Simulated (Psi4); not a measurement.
**ClF (SMILES FCl): a chain of runs**

We compute a geometry optimisation (PBE-D4/6-311G**), then vibrational wavenumbers, then a single-point energy (SCS-MP2/aug-cc-pVDZ), then the vertical excitations (TD-PBE/6-311G**) of ClF. 

The results are computed with Psi4 1.11.

**What was measured.**

NIST CCCBDB quotes, for the gas: dipole moment 0.88 D.

The runs below are set against these values where they give the same quantity.

## (1) Starting point

ClF has 2 atoms, charge 0, and is taken as a singlet. SMILES: `FCl`. Geometry: relaxed at GFN2-xTB. The run starts from this shape.

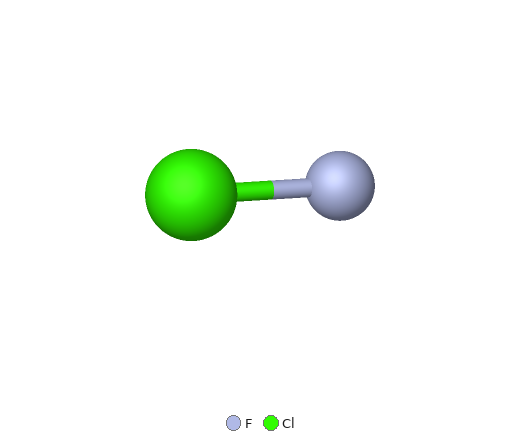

Viewed from a chosen angle; fluorine light blue, chlorine green.

## (2) A geometry optimisation at PBE-D4/6-311G(d,p) (density fitting) (run 1)

clf.xyz

```xyz
2
ClF
F      0.000000     0.000000     0.000000
Cl     0.000000     0.000000     1.682250
```

clf.py

```python
import psi4

psi4.set_memory('1600 MB')
psi4.set_num_threads(1)
psi4.set_output_file('run.log', False)

with open('clf.xyz') as f:
    atoms = ''.join(f.readlines()[2:])
mol = psi4.geometry('0 1\n' + atoms + 'symmetry c1')

psi4.set_options(dict(reference='rks', geom_maxiter=60))

e, wfn = psi4.optimize('pbe-d4/6-311G**', molecule=mol, return_wfn=True)
print(f'total energy {e:.8f} hartree = {e * 27.211386:.5f} eV')
print(mol.to_string(dtype='xyz', units='Angstrom'))
```

Command:

```
$ python clf.py
```

run.log:

```text
[...]
  Running in c1 symmetry.
[...]
  Nuclear repulsion =   48.128466775158280
[...]
  Multiplicity = 1
[...]
  Nalpha       = 13
  Nbeta        = 13
[...]
    Number of basis functions: 44
[...]
   @DF-RKS iter   0:  -559.70738016105747   -5.59707e+02   3.71487e-04
[...]
   @DF-RKS iter   7:  -559.70987882198722   -8.86757e-12   4.37471e-09 DIIS
[...]
    Orbital Energies [Eh]
    ---------------------
    Doubly Occupied:
       1A   -100.774621     2A    -24.288568     3A     -9.262094
       4A     -7.097142     5A     -7.074341     6A     -7.074341
       7A     -1.120949     8A     -0.769606     9A     -0.486835
      10A     -0.408020    11A     -0.408020    12A     -0.290097
      13A     -0.290097
[...]
  @DF-RKS Final Energy:  -559.70987882198722
   => Energetics <=
    Nuclear Repulsion Energy =             47.7955443435019660
    One-Electron Energy =                -869.1477967362810659
    Two-Electron Energy =                 299.9854414743371080
    DFT Exchange-Correlation Energy =     -38.3426035426886358
    Empirical Dispersion Energy =          -0.0004643608566426
    VV10 Nonlocal Energy =                  0.0000000000000000
    Total Energy =                       -559.7098788219872176
[...]
 Multipole Moments:
 ------------------------------------------------------------------------------------
     Multipole            Electronic (a.u.)      Nuclear  (a.u.)        Total (a.u.)
 ------------------------------------------------------------------------------------
 L = 1.  Multiply by 2.5417464519 to convert [e a0] to [Debye]
 Dipole X            :         -0.0000000            0.0000000           -0.0000000
 Dipole Y            :         -0.0000000            0.0000000           -0.0000000
 Dipole Z            :         -0.0509024            0.4895477            0.4386453
 Magnitude           :                                                    0.4386453
[...]
  -Total Gradient:
     Atom            X                  Y                   Z
    ------   -----------------  -----------------  -----------------
       1       -0.000000000000    -0.000000000000     0.000072948493
       2       -0.000000000000    -0.000000000000    -0.000042348952
[...]
    Final optimized geometry and variables:
    Molecular point group: c1
    Full point group: C_inf_v
    Geometry (in Angstrom), charge = 0, multiplicity = 1:
    F            0.000000000000     0.000000000000    -1.097630583861
    CL           0.000000000000     0.000000000000     0.596337218883
```

The script printed:

```text
Optimizer: Optimization complete!
total energy -559.70987882 hartree = -15230.48156 eV
2
0 1 ClF
F                     0.000000000000     0.000000000000    -1.097630583861
Cl                    0.000000000000     0.000000000000     0.596337218883
```

Wall time 5.1 s (1 thread of Intel Xeon 6975P-C (Granite Rapids), shared host); peak memory 0.27 GiB.

Step by step:

```
step  energy from the first frame kept (eV)  largest force (eV/Å)
   0                                 0.0000                0.2753
   1                                -0.0014                0.1017
   2                                -0.0016                0.0037
```

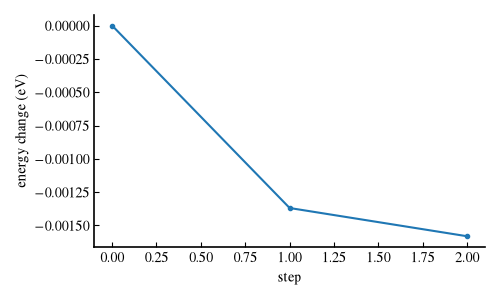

Energy along the run.

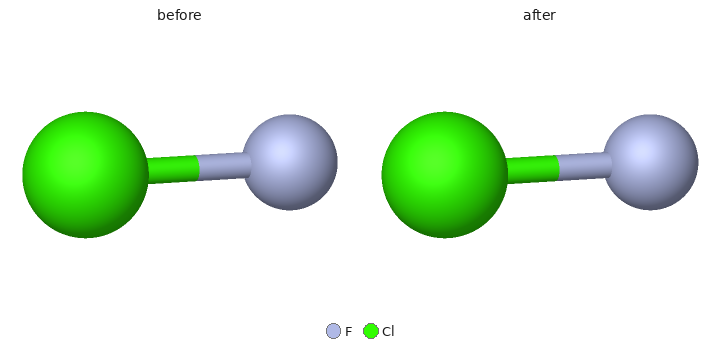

Before and after, at one scale.

After the run. Bond lengths: F1–Cl2 1.694 Å.

## (3) The harmonic vibrations at PBE-D4/6-311G(d,p) (density fitting) (run 2)

calc.dat

```
memory 1.6 GB

molecule geom {
  0 1
  F
  Cl 1 1.693968
  symmetry c1
}

set globals {
  t 298.15
  rotational_symmetry_number 1
}

e_tot = frequencies("pbe-d4/6-311G**")
print_variables()
```

Command:

```
$ psi4 calc.dat calc.out -n 1
```

calc.out:

```text
[...]
  Running in c1 symmetry.
[...]
  Nuclear repulsion =   47.795538777893100
[...]
  Multiplicity = 1
[...]
  Nalpha       = 13
  Nbeta        = 13
[...]
    Number of basis functions: 44
[...]
   @DF-RKS iter   1:  -559.68595520776944   -1.31735e-01   6.72515e-03 DIIS/ADIIS
[...]
   @DF-RKS iter  10:  -559.70987857212015   -3.41061e-13   1.05704e-09 DIIS
[...]
    Orbital Energies [Eh]
    ---------------------
    Doubly Occupied:
       1A   -100.774575     2A    -24.288579     3A     -9.262059
       4A     -7.097106     5A     -7.074304     6A     -7.074304
       7A     -1.121177     8A     -0.769550     9A     -0.486920
      10A     -0.408151    11A     -0.408151    12A     -0.290022
      13A     -0.290022
[...]
  @DF-RKS Final Energy:  -559.70987857212015
   => Energetics <=
    Nuclear Repulsion Energy =             47.8168256868864532
    One-Electron Energy =                -869.1897713194766766
    Two-Electron Energy =                 300.0064483022185868
    DFT Exchange-Correlation Energy =     -38.3429168685730133
    Empirical Dispersion Energy =          -0.0004643731755631
    VV10 Nonlocal Energy =                  0.0000000000000000
    Total Energy =                       -559.7098785721201466
[...]
 Multipole Moments:
 ------------------------------------------------------------------------------------
     Multipole            Electronic (a.u.)      Nuclear  (a.u.)        Total (a.u.)
 ------------------------------------------------------------------------------------
 L = 1.  Multiply by 2.5417464519 to convert [e a0] to [Debye]
 Dipole X            :         -0.0000000            0.0000000           -0.0000000
 Dipole Y            :          0.0000000            0.0000000            0.0000000
 Dipole Z            :         -0.0511995            0.4893298            0.4381302
 Magnitude           :                                                    0.4381302
[...]
  -Total Gradient:
     Atom            X                  Y                   Z
    ------   -----------------  -----------------  -----------------
       1        0.000000000000     0.000000000000     0.000403401006
       2        0.000000000000     0.000000000000    -0.000372926449
[...]
  ==> Harmonic Vibrational Analysis <==
[...]
  Freq [cm^-1]                 704.9814
[...]
  IR activ [km/mol]            10.3277
[...]
  Total E_0, Enthalpy at 0 [K]                                                         -559.70827276 [Eh]
[...]
  Total H, Enthalpy at  298.15 [K]                                                     -559.70485744 [Eh]
[...]
  Total G, Gibbs energy at  298.15 [K]                                                 -559.72967661 [Eh]
[...]
```

Wall time 8.7 s (1 thread of Intel Xeon 6975P-C (Granite Rapids), shared host); peak memory 0.27 GiB.

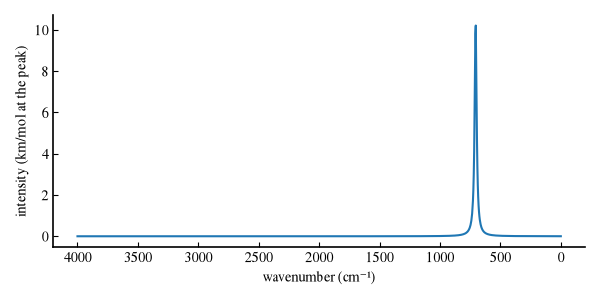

Harmonic infrared spectrum, unscaled, lines broadened by 10 cm⁻¹.

## (4) The energy at SCS-MP2/aug-cc-pVDZ (density fitting) (run 3)

job.in

```
memory 1.6 GB

molecule molecule1 {
  0 1
  F
  Cl 1 r2

  r2 = 1.693968
}

set basis aug-cc-pVDZ
set reference rhf
set freeze_core true

E, wfn = energy("scs-mp2", return_wfn=True)
```

Command:

```
$ psi4 -n 1 job.in job.out
```

job.out:

```text
[...]
  Running in c2v symmetry.
[...]
  Nuclear repulsion =   47.795538777893100
[...]
  Multiplicity = 1
[...]
  Nalpha       = 13
  Nbeta        = 13
[...]
    Number of basis functions: 50
[...]
   @RHF iter   1:  -558.83431245592158   -4.10484e-01   7.91869e-03 DIIS/ADIIS
[...]
   @RHF iter  10:  -558.85731705915146   -3.41061e-12   5.11087e-09 DIIS
[...]
    Orbital Energies [Eh]
    ---------------------
    Doubly Occupied:
       1A1  -104.948422     2A1   -26.371380     3A1   -10.665113
       4A1    -8.133344     1B2    -8.127779     1B1    -8.127779
       5A1    -1.624957     6A1    -1.112830     2B2    -0.713468
       2B1    -0.713468     7A1    -0.683502     3B2    -0.503360
       3B1    -0.503360
[...]
  @RHF Final Energy:  -558.85731705915146
   => Energetics <=
    Nuclear Repulsion Energy =             47.7955387778930998
    One-Electron Energy =                -868.8481897335431086
    Two-Electron Energy =                 262.1953338964985960
    Total Energy =                       -558.8573170591514554
[...]
 Multipole Moments:
 ------------------------------------------------------------------------------------
     Multipole            Electronic (a.u.)      Nuclear  (a.u.)        Total (a.u.)
 ------------------------------------------------------------------------------------
 L = 1.  Multiply by 2.5417464519 to convert [e a0] to [Debye]
 Dipole X            :          0.0000000            0.0000000            0.0000000
 Dipole Y            :          0.0000000            0.0000000            0.0000000
 Dipole Z            :          0.0390332            0.4895477            0.5285809
 Magnitude           :                                                    0.5285809
[...]
	SCS-MP2 Total Energy (a.u.)        :  -559.20860436071473
	SOS-MP2 Total Energy (a.u.)        :  -559.17675082737253
	SCSN-MP2 Total Energy (a.u.)       :  -559.02550371519806
[...]
	SOS-PI-MP2 Total Energy (a.u.)     :  -559.22998978874273
[...]
	MP2 Total Energy (a.u.)            :  -559.21907246602882
[...]
```

Run time: 1.9 s. Hardware: 1 thread of Intel Xeon 6975P-C (Granite Rapids), shared host; peak memory 0.29 GiB.

## (5) The excited states at TD-PBE/6-311G(d,p) (density fitting, save jk yes) (run 4)

job.inp

```
memory 1600 MB

molecule m {
  0 1
  F      0.000000     0.000000    -0.007593
  Cl     0.000000     0.000000     1.686375
  units angstrom
}

set {
  basis     6-311G**
  reference rks
  save_jk   true
}

from psi4.driver.procrouting.response.scf_response import tdscf_excitations
e, wfn = energy("pbe", return_wfn=True)
states = tdscf_excitations(wfn, states=6, tda=False)
```

Command:

```
$ psi4 -i job.inp -o job.out -n 1
```

job.out:

```text
[...]
  Running in c2v symmetry.
[...]
  Nuclear repulsion =   47.795538777893100
[...]
  Multiplicity = 1
[...]
  Nalpha       = 13
  Nbeta        = 13
[...]
    Number of basis functions: 44
[...]
   @DF-RKS iter   1:  -559.68549084691620   -1.31735e-01   1.12813e-02 DIIS/ADIIS
[...]
   @DF-RKS iter   8:  -559.70941446109600   -9.26298e-09   3.68856e-07 DIIS
[...]
    Orbital Energies [Eh]
    ---------------------
    Doubly Occupied:
       1A1  -100.774621     2A1   -24.288569     3A1    -9.262094
       4A1    -7.097142     1B1    -7.074341     1B2    -7.074341
       5A1    -1.120949     6A1    -0.769606     7A1    -0.486835
       2B1    -0.408020     2B2    -0.408020     3B1    -0.290097
       3B2    -0.290097
[...]
  @DF-RKS Final Energy:  -559.70941446109600
   => Energetics <=
    Nuclear Repulsion Energy =             47.7955387778930998
    One-Electron Energy =                -869.1478263136528994
    Two-Electron Energy =                 299.9854772491043491
    DFT Exchange-Correlation Energy =     -38.3426041744405950
    Empirical Dispersion Energy =           0.0000000000000000
    VV10 Nonlocal Energy =                  0.0000000000000000
    Total Energy =                       -559.7094144610960029
[...]
 Multipole Moments:
 ------------------------------------------------------------------------------------
     Multipole            Electronic (a.u.)      Nuclear  (a.u.)        Total (a.u.)
 ------------------------------------------------------------------------------------
 L = 1.  Multiply by 2.5417464519 to convert [e a0] to [Debye]
 Dipole X            :          0.0000000            0.0000000            0.0000000
 Dipole Y            :          0.0000000            0.0000000            0.0000000
 Dipole Z            :         -0.0509007            0.4895477            0.4386470
 Magnitude           :                                                    0.4386470
[...]
**********                               WARNING                                **********
**********       The names of excited state variables changed between 1.5       **********
[...]
**********                               WARNING                                **********
**********  Length-gauge rotatory strengths are **NOT** gauge-origin invariant  **********
[...]
                                    Excitation Energy         Total Energy        Oscillator Strength             Rotatory Strength
[...]
Excited State    1 (1 B2):   0.12637 au   360.55 nm f = 0.0002
[...]
Excited State    3 (1 A1):   0.42953 au   106.08 nm f = 0.7454
[...]
Excited State    4 (1 A2):   0.53359 au   85.39 nm f = 0.0000
[...]
Excited State    5 (1 A1):   0.53428 au   85.28 nm f = 0.0000
[...]
Excited State    6 (1 A2):   0.53429 au   85.28 nm f = 0.0000
[...]
**********                               WARNING                                **********
**********       The names of excited state variables changed between 1.5       **********
[...]
```

Wall time 3.9 s (1 thread of Intel Xeon 6975P-C (Granite Rapids), shared host); peak memory 0.24 GiB.

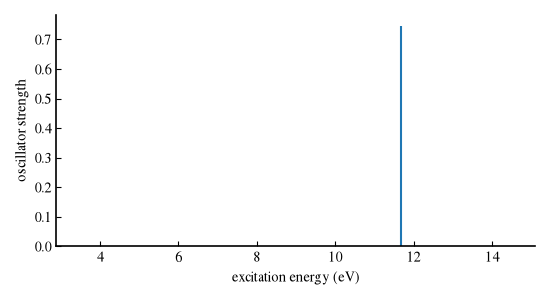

Vertical excitations as sticks.

The roots found:

```
excited state  energy (eV)  strength  label
            1        3.439    0.0001   B2 1
            2        3.439    0.0001   B1 1
            3       11.688    0.7454   A1 1
            4       14.520    0.0000   A2 1
            5       14.539    0.0000   A1 1
            6       14.539    0.0000   A2 1
```

## (6) Summary of results

| quantity | value |
| --- | --- |
| run 1, PBE-D4/6-311G**: total energy at the end | -559.70988 Eh |
| run 1, PBE-D4/6-311G**: dipole moment | 1.11 D |
| run 1, PBE-D4/6-311G**: HOMO energy | -7.89 eV |
| run 1, PBE-D4/6-311G**: LUMO energy | -4.98 eV |
| run 1, PBE-D4/6-311G**: HOMO–LUMO gap | 2.91 eV |
| run 1, PBE-D4/6-311G**: bond length | 1.694 Å |
| run 1, PBE-D4/6-311G**: dispersion energy | -1.22 kJ/mol |
| run 2, PBE-D4/6-311G**: harmonic wavenumber | 705 cm⁻¹ |
| run 2, PBE-D4/6-311G**: zero-point energy | 4.2 kJ/mol |
| run 2, PBE-D4/6-311G**: ideal-gas entropy at 298.15 K (symmetry number 1 as used) | 52.2 cal/(mol K) |
| run 3, SCS-MP2/aug-cc-pVDZ: total energy | -559.20860 Eh |
| run 3, SCS-MP2/aug-cc-pVDZ: HOMO energy (Hartree–Fock orbitals) | -13.70 eV |
| run 3, SCS-MP2/aug-cc-pVDZ: LUMO energy (Hartree–Fock orbitals) | 0.48 eV |
| run 3, SCS-MP2/aug-cc-pVDZ: HOMO–LUMO gap (Hartree–Fock orbitals) | 14.18 eV |
| run 3, SCS-MP2/aug-cc-pVDZ: correlation energy (6 core orbitals frozen) | -351.3 mEh |
| run 4, TD-PBE/6-311G**: ground-state or mean-field energy | -559.70941 Eh |
| run 4, TD-PBE/6-311G**: dipole moment (PBE Kohn–Sham density) | 1.11 D |
| run 4, TD-PBE/6-311G**: HOMO energy (PBE Kohn–Sham orbitals) | -7.89 eV |
| run 4, TD-PBE/6-311G**: LUMO energy (PBE Kohn–Sham orbitals) | -4.98 eV |
| run 4, TD-PBE/6-311G**: HOMO–LUMO gap (PBE Kohn–Sham orbitals) | 2.91 eV |
| run 4, TD-PBE/6-311G**: lowest excitation energy | 3.44 eV |

In words: The optimisation (run 1, PBE-D4/6-311G**) took 3 steps and changed the energy by -0.002 eV. The one mode (run 2, PBE-D4/6-311G**) is real, so the shape is a minimum at this level. At PBE-D4/6-311G**: Experiment gives 0.88 D for the dipole moment (NIST CCCBDB), so the computed value is 0.23 D (27 %) too high. The brightest of the 6 transitions from the ground state lies at 11.69 eV (106 nm, f = 0.745); the lowest, at 3.44 eV, has f = 0.000. Roots above 7.9 eV lie over the negative of the HOMO energy, where those of Rydberg kind are poorly described; valence roots are less touched.
